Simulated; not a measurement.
# F vacancy in ZnF₂: how the atoms around it move

An F vacancy in ZnF₂, a crystal with space group P4₂/mnm: charge state +1, in a supercell of 71 atoms. The atoms were relaxed with PBEsol.

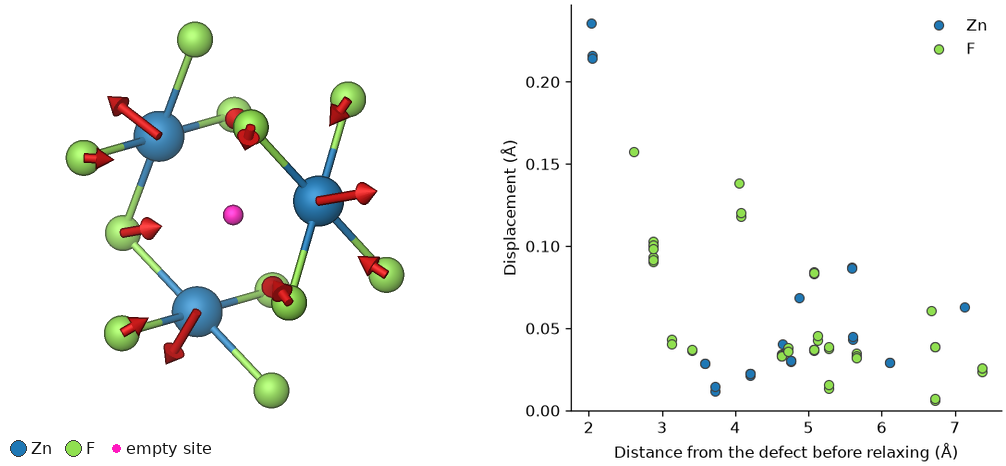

Left: the surroundings of the defect before relaxing, with arrows 6 times as long as the displacements. Right: how far each atom moves.

The nearest neighbours of the empty site are three Zn. Their distance from it grows from 2.04 to 2.26 Å on average. The largest displacement is 0.24 Å; beyond 4.7 Å, half the shortest distance between a defect and its periodic image, no atom moves by more than 0.09 Å.

Measured cost: 94 s on 4 threads of Arm Neoverse V1, shared host (relaxation of atoms, PBEsol, Zn24F47, 71 atoms, charge +1, k-mesh 1×1×1, cutoff 420 eV).
